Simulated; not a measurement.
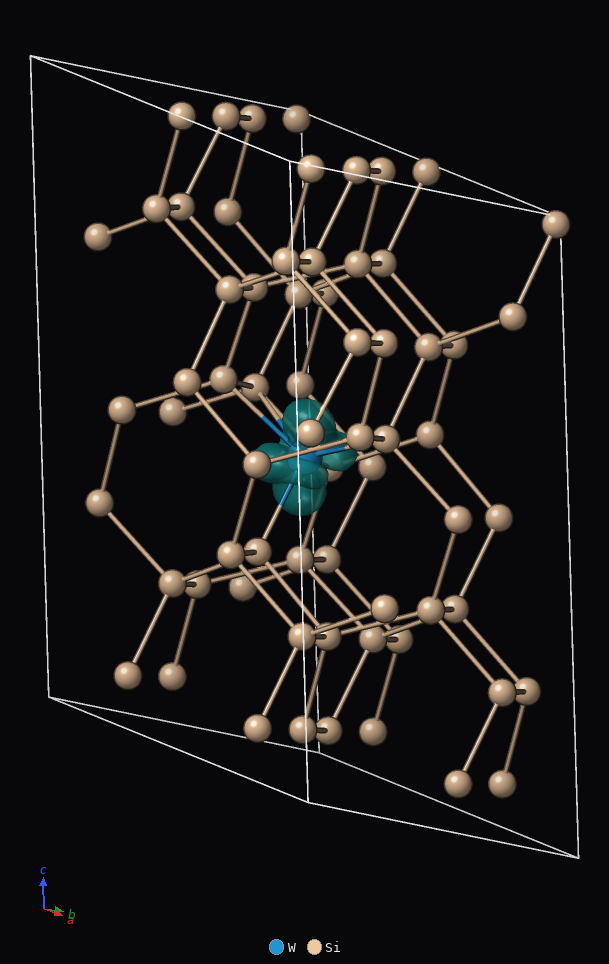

Figure 1: W on a silicon site in Si (64-site supercell, charge +1 at the neutral defect's positions). Spin density (up less down): teal surfaces at +0.08, none at −0.08 e/Å³, in the supercell (defect at the centre) seen at an oblique angle.

Host space group I4/mmm; k mesh 1×1×1 (Γ alone, too coarse to place levels well against the band edges), Gaussian smearing of 0.05 eV; spin-polarised; the charge is compensated by a uniform background, with no correction for the cell's size. The host cell comes from a database of computed structures, not from a measurement. The defect started at one place with small seeded moments; other sites and spin states weren't tried.

All numbers below come from an electronic-structure code, DFT PBE, scalar-relativistic, plane waves, PAW.

In a PAW calculation such maps are meaningful between the atoms, not at the nuclei.

What does the spin density show?

The supercell carries 1.0 μB. The unpaired spin is localised: over 95 % of it stands above the even share that like atoms far from the site hold, and about 90 % lies on the five atoms within 2.5 Å of the site, out of 64. The largest shares are on the W atom at the site (80 %). Shares are sums over atomic cells sized by the Bader volumes, so neighbours' cells catch the tails of the central atom's orbitals, and their own moments can be near zero or opposite.

Run times: 3 timed runs behind this (inputs of 64 atoms) needed 5.1 s to 6.8 min of wall time each, on 4 threads of AMD EPYC 7R43 (Zen 3). Launch command: `dft run input.yaml --threads 4 --pin off --max-ram 10240MiB --backend cpu --events-out ev --progress --plain --runs-dir out`. The machines were shared with other jobs. The program was a development build.
